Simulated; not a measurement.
# Field-gradient calculation, with input and output: SiO2 (part 1 of 2)

SiO2 (P6₃22, 12 atoms in the cell), computed with DFT, r2SCAN, plane-wave PAW, default files, scalar-relativistic, no spin polarisation.

It belongs to a series of runs on one base structure; here: functional r2SCAN at the relaxed positions. Figures and captions count atoms from 1; the log counts them from 0 in places.

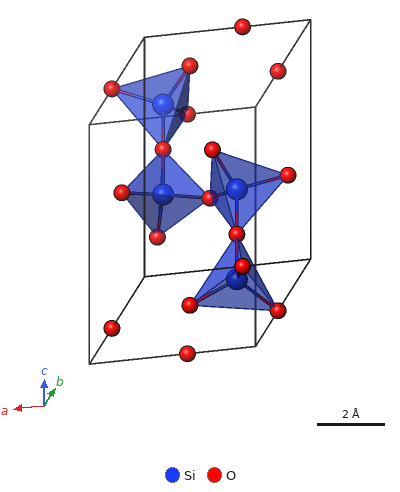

*The structure as given in the input (polyhedral view of the cell of the calculation, seen at an oblique angle; polyhedra are completed across the faces of the cell).*

## Input
```yaml
crystal:
  lattice:
    - [5.0690738885, 0.0, 0.0]
    - [-2.5345369442, 4.3899467611, 0.0]
    - [0.0, 0.0, 8.55848854]
  atoms:
    - { symbol: Si, position: [0.6666666667, 0.3333333333, 0.9379088611] }
    - { symbol: Si, position: [0.6666666667, 0.3333333333, 0.5620911389] }
    - { symbol: Si, position: [0.3333333333, 0.6666666667, 0.0620911389] }
    - { symbol: Si, position: [0.3333333333, 0.6666666667, 0.4379088611] }
    - { symbol: O, position: [0.0, 0.4094619675, 0.0] }
    - { symbol: O, position: [0.4094619675, 0.4094619675, 0.5] }
    - { symbol: O, position: [0.5905380325, 0.0, 0.5] }
    - { symbol: O, position: [0.5905380325, 0.5905380325, 0.0] }
    - { symbol: O, position: [0.0, 0.5905380325, 0.5] }
    - { symbol: O, position: [0.6666666667, 0.3333333333, 0.75] }
    - { symbol: O, position: [0.3333333333, 0.6666666667, 0.25] }
    - { symbol: O, position: [0.4094619675, 0.0, 0.0] }
kpoints:
  mp_grid: { grid: [6, 6, 3] }
scf:
  occupations: { method: fermi_dirac, width: 0.01 }
hamiltonian:
  xc: r2scan
  pseudopotentials: { kind: paw }
output:
  forces: true
  stress: true
  populations: true
  efg: { quadrupole_moments_barn: { O: -0.02558 }, contact_densities: true }
  write_density: true
  write_potential: true
  elf: true
  volumetric_format: npy
```

Run on 1 thread of Arm Neoverse N1, 54 GiB of memory available, shared host.

Launch command:
```bash
dft run input.yaml --threads 1 --pin off --max-ram 3072MiB --backend cpu --events-out ev --progress --plain --runs-dir out
```

## Output
```
Engine: dft, aarch64-unknown-linux-gnu
Pseudopotentials: kind: paw
Pseudopotential: Si, paw, valence charge 4, recommended cutoff 500 eV (meta_gga), Si.paw
Pseudopotential: O, paw, valence charge 6, recommended cutoff 500 eV (meta_gga), O.paw
Functional definition: r2SCAN
  parameter k0 = 0.174
  parameter k1 = 0.065
  parameter a1 = 4.9479
  exchange = r2scan_x(k0 = k0, k1 = k1, a1 = a1)
  correlation = r2scan_c
Crystal: 12 atoms, lattice volume = 190.452 Å³
Basis set: ecut = 500 eV, 4843 PW (Γ), exchange–correlation on 160×160×256 points (64 copies of the dense FFT grid, shifted against one another)
Bands: 44, of which v1, the nominal top of the filled ones, is band 32 counted from 1 (31 counted from 0)
Symmetry: 12 space group operations
Space group: P6322 (ITA 182), of the structure as read, at distance tolerance 5.8e-5 Å
k-points: 14 of 108 (time reversal used)
Non-local potential: Si, projectors of the file, l = 0: 2, l = 1: 2, l = 2: 2
Non-local potential: O, projectors of the file, l = 0: 2, l = 1: 2, l = 2: 1
PAW form: soft (Blöchl's): semilocal exchange-correlation on the pseudo side does not see the compensation charge
PAW frozen core: Si, regenerated for the run's functional (the file was generated under x = pbe(κ = 0.804, μ = 0.2195149727645171), c = pbe(β = 0.06672455060314922))
PAW frozen core: O, regenerated for the run's functional (the file was generated under x = pbe(κ = 0.804, μ = 0.2195149727645171), c = pbe(β = 0.06672455060314922))
PAW one-centre angular grid: Si, 302 points (default); XC on 160 Gauss nodes
PAW one-centre angular grid: O, 302 points (default); XC on 160 Gauss nodes
Initial density: superposition of atomic densities (neutral atoms: chi_scale 0, normalization atom), corrected by the library's trained network
Initial wavefunctions: pseudopotential atomic-orbital guess
Functional: x = r2scan, c = r2scan; τ floored in thin density (d = 2e-4 eV/Å³)
SCF iter   1: F=—  HF=-7119.868836 eV  |F-HF|=—  |Δ(HF+E_count)|=         —  Δρ=6.56e-3  dr2=8.14e-2  dr2_τ=1.01e0  ethr=1.77e-3  ⟨swp⟩=7.6  Hψ=3139  notcnv=0  defer=11
preconditioner: auto → Resta (q_TF=auto, 2.275 Å⁻¹)  ε∞=2.5  [insulator: Δε(μ)=6.177 eV  Ē_g=17.634 eV  σ=0.010 eV  W_gap=1.00  n_scr=36 (ndim 8)  ℏωp=21.5 eV  f_vac=0.280  D(μ)=0.00/eV (n_scr^D=0)  ε∞_Penn≈2.5]
SCF iter   2: F=—  HF=-7120.193177 eV  |F-HF|=—  |Δ(HF+E_count)|=   3.24e-1  Δρ=4.22e-3  dr2=2.13e-2  dr2_τ=1.91e-3  ethr=1.27e-4  ⟨swp⟩=3.3  Hψ=1396  notcnv=0  defer=62
SCF iter   3: F=—  HF=-7120.190887 eV  |F-HF|=—  |Δ(HF+E_count)|=   2.29e-3  Δρ=6.31e-4  dr2=7.14e-4  dr2_τ=2.12e-4  ethr=3.32e-5  ⟨swp⟩=2.0  Hψ=996  notcnv=0  defer=62
SCF iter   4: F=—  HF=-7120.190885 eV  |F-HF|=—  |Δ(HF+E_count)|=   1.98e-6  Δρ=1.86e-4  dr2=3.36e-5  dr2_τ=4.38e-6  ethr=1.11e-6  ⟨swp⟩=2.2  Hψ=1085  notcnv=0  defer=62
SCF iter   5: F=—  HF=-7120.191036 eV  |F-HF|=—  |Δ(HF+E_count)|=   1.51e-4  Δρ=8.09e-5  dr2=9.11e-6  dr2_τ=1.18e-6  ethr=5.25e-8  ⟨swp⟩=2.0  Hψ=994  notcnv=0  defer=62
SCF iter   6: F=—  HF=-7120.191036 eV  |F-HF|=—  |Δ(HF+E_count)|=   1.46e-7  Δρ=3.25e-5  dr2=1.92e-6  dr2_τ=4.93e-8  ethr=1.42e-8  ⟨swp⟩=2.0  Hψ=875  notcnv=0  defer=62
SCF iter   7: F=-7120.191036 eV  HF=-7120.191036 eV  |F-HF|=2.11e-8  |Δ(HF+E_count)|=   4.17e-8  Δρ=3.79e-6  dr2=2.61e-8  dr2_τ=2.09e-9  ethr=1.56e-10  ⟨swp⟩=16.1  Hψ=5034  notcnv=0
SCF 1 converged in 7 iterations: F = -7120.191036 eV  dr2 = 2.61e-8
  greatest PAW one-centre occupation: 0.868 electrons in one spin orbital (limit 2), on the O atom at site 11 (counted from 0), in its partial waves of l = 0
```

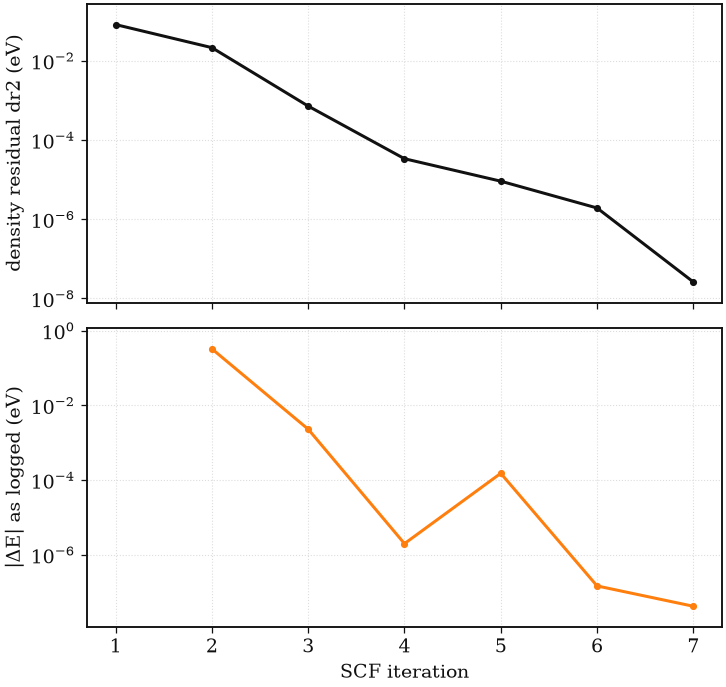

*Convergence of the self-consistent field: density residual dr2 and size of the energy change against the SCF iteration.*

The residual falls at every step.

```
SCF converged after 7 iterations
Free energy (F): -7120.191036 eV
Harris-Foulkes:  -7120.191036 eV  (|F-HF|=2.11e-8)
Internal energy: -7120.191036 eV  (E = F + TS)
E sigma→0 (E₀):  -7120.191036 eV
Fermi energy:    3.236047 eV
--- Per-component energies (eV) ---
  E_band       = -450.269209
  E_kinetic    = 1616.222044
  E_local      = -4914.872785  (includes V_loc(G=0)·N_el)
  E_nonlocal   = 470.416487
  E_hartree    = 1843.033416
  E_xc         = -798.413085
  E_vxc        = -1057.281786  (∫ρ·V_xc dr)
  E_paw        = -3367.204408  (= ΣΔE_a)
  E_vpaw       = -317.821985  (= ΣTr[D̂ρ^β])
  E_aug_tail   = 0.008503  (compensation charges beyond the density's cutoff)
  E_vtau       = 66.987605  (kinetic-family band-sum trace: ∫τ·v_τ [+ j·A + Jᵃ·Aᵃ] dr)
  E_ewald      = -1968.819950
  E_core_change = -0.561259  (= ΣΔE_core)
  E_smearing   = -0.000000  (= −TS)
  E_closure    = 0.000000  (closes the sum)
  Σ components = -7120.191036   (vs F -7120.191036, Δ=0.00e0)
--- Forces (eV/Å), atoms counted from 1 ---
  atom   1  Si    -0.00000000     0.00000000    -0.02082809
  atom   2  Si     0.00000000     0.00000000     0.02082809
  atom   3  Si    -0.00000000    -0.00000000     0.02082809
  atom   4  Si     0.00000000    -0.00000000    -0.02082809
  atom   5  O     -0.13006219     0.22527432     0.00000000
  atom   6  O      0.13006219     0.22527432    -0.00000000
  atom   7  O     -0.26012437     0.00000000     0.00000000
  atom   8  O     -0.13006219    -0.22527432    -0.00000000
  atom   9  O      0.13006219    -0.22527432     0.00000000
  atom  10  O     -0.00000000     0.00000000    -0.00000000
  atom  11  O      0.00000000    -0.00000000     0.00000000
  atom  12  O      0.26012437    -0.00000000     0.00000000
  max |Σ_I F_I| component: 2.22e-16 eV/Å
--- Stress (GPa, compression-positive) ---
       -3.562166      -0.000000       0.000000
        0.000000      -3.562166       0.000000
        0.000000       0.000000      -1.734149
  P = ⅓ Tr σ = -2.9528 GPa (-29.528 kbar)
--- PAW observables at the nuclei: V_zz in 10²¹ V/m², potentials from the cell's mean, atoms counted from 1 ---
  atom   1  Si V_zz =    -0.062190   η = 0.0000   by run symmetry: allowed
            electrostatic potential = -1351.759821 V   contact ρ = 12779.326353 e/Å³
  atom   2  Si V_zz =    -0.062190   η = 0.0000   by run symmetry: allowed
            electrostatic potential = -1351.759821 V   contact ρ = 12779.326353 e/Å³
  atom   3  Si V_zz =    -0.062190   η = 0.0000   by run symmetry: allowed
            electrostatic potential = -1351.759821 V   contact ρ = 12779.326353 e/Å³
  atom   4  Si V_zz =    -0.062190   η = 0.0000   by run symmetry: allowed
            electrostatic potential = -1351.759821 V   contact ρ = 12779.326353 e/Å³
  atom   5  O  V_zz =    +9.647153   η = 0.1751   by run symmetry: allowed   C_q = -5.9670 MHz
            electrostatic potential = -617.085147 V   contact ρ = 2148.378403 e/Å³
  atom   6  O  V_zz =    +9.647153   η = 0.1751   by run symmetry: allowed   C_q = -5.9670 MHz
            electrostatic potential = -617.085147 V   contact ρ = 2148.378403 e/Å³
  atom   7  O  V_zz =    +9.647153   η = 0.1751   by run symmetry: allowed   C_q = -5.9670 MHz
            electrostatic potential = -617.085147 V   contact ρ = 2148.378403 e/Å³
  atom   8  O  V_zz =    +9.647153   η = 0.1751   by run symmetry: allowed   C_q = -5.9670 MHz
            electrostatic potential = -617.085147 V   contact ρ = 2148.378403 e/Å³
  atom   9  O  V_zz =    +9.647153   η = 0.1751   by run symmetry: allowed   C_q = -5.9670 MHz
            electrostatic potential = -617.085147 V   contact ρ = 2148.378403 e/Å³
  atom  10  O  V_zz =   +10.352704   η = 0.0000   by run symmetry: allowed   C_q = -6.4034 MHz
            electrostatic potential = -617.138569 V   contact ρ = 2147.580595 e/Å³
  atom  11  O  V_zz =   +10.352704   η = 0.0000   by run symmetry: allowed   C_q = -6.4034 MHz
            electrostatic potential = -617.138569 V   contact ρ = 2147.580595 e/Å³
  atom  12  O  V_zz =    +9.647153   η = 0.1751   by run symmetry: allowed   C_q = -5.9670 MHz
            electrostatic potential = -617.085147 V   contact ρ = 2148.378403 e/Å³
--- Band table (eV; the first three rows and the last of 14) ---
  k-point 0: bands = ["-20.1603", "-19.7513", "-18.7943", "-18.1719", "-18.1719", "-18.1657", "-18.1619", "-18.1619", "-9.5278", "-8.2539", "-6.4275", "-5.6222", "-5.6042", "-5.6042", "-5.4262", "-5.4262", "-2.8265", "-2.4093", "-2.4093", "-2.0587", "-2.0587", "-1.7730", "-1.7063", "-1.7063", "-1.6898", "-1.6898", "-0.7527", "-0.6879", "-0.6383", "-0.6383", "0.1331", "0.1331", "6.2930", "8.6280", "9.0109", "9.8826", "10.5477", "10.5477", "10.8004", "11.1861", "11.1861", "11.5767", "12.9060", "12.9060"]
  k-point 1: bands = ["-20.0832", "-19.8888", "-18.6043", "-18.3002", "-18.1709", "-18.1679", "-18.1659", "-18.1629", "-9.2735", "-8.6653", "-6.1287", "-5.7558", "-5.6419", "-5.5566", "-5.4750", "-5.3819", "-2.5846", "-2.3788", "-2.3126", "-2.2023", "-2.1536", "-2.0603", "-1.7094", "-1.6980", "-1.6815", "-1.6788", "-0.7307", "-0.7002", "-0.6461", "-0.2515", "-0.2017", "0.1689", "6.6719", "7.6113", "9.9787", "10.2318", "10.2389", "10.5007", "10.6711", "11.0758", "11.3176", "11.9627", "12.3571", "12.8435"]
  k-point 2: bands = ["-20.0883", "-19.6724", "-18.8825", "-18.2790", "-18.1809", "-18.1785", "-18.1718", "-18.1638", "-9.3482", "-8.0795", "-6.6702", "-5.7059", "-5.6123", "-5.4804", "-5.3364", "-5.3009", "-2.8368", "-2.4875", "-2.4112", "-2.1625", "-2.0561", "-1.9259", "-1.8035", "-1.7591", "-1.5903", "-1.5603", "-1.0022", "-0.7729", "-0.6222", "-0.5233", "0.0051", "0.1256", "6.6621", "9.0006", "9.1414", "9.9079", "10.3438", "10.6155", "10.9214", "11.0920", "11.2190", "11.7277", "12.0331", "12.6150"]
  k-point 13: bands = ["-19.5152", "-19.5146", "-19.0391", "-19.0377", "-18.2120", "-18.2059", "-18.1796", "-18.1787", "-8.0718", "-8.0520", "-6.7855", "-6.7406", "-5.2471", "-5.2258", "-5.1230", "-4.9692", "-2.9651", "-2.8436", "-2.7127", "-2.6872", "-2.0524", "-2.0146", "-1.9865", "-1.7362", "-1.3059", "-1.2315", "-1.0717", "-1.0425", "-0.6188", "-0.5811", "-0.4706", "-0.1422", "9.4111", "9.4829", "9.6515", "9.6784", "9.7230", "9.8773", "10.9156", "11.1247", "11.4152", "11.5276", "11.8444", "11.9836"]
--- Löwdin populations: 12 sites ---
  site symbol       q [e]
     0     Si      2.1186
     1     Si      2.1186
     2     Si      2.1186
     3     Si      2.1186
     4      O      6.8307
     5      O      6.8307
     6      O      6.8307
     7      O      6.8307
     8      O      6.8307
     9      O      6.8365
    10      O      6.8365
    11      O      6.8307
  spilling = 0.013563 (of n_electrons = 64.000000)
```

Time and hardware: the run behind this (12 atoms in its input) took 58 s on one thread of Arm Neoverse N1. The machine was shared, and the program was a development build.
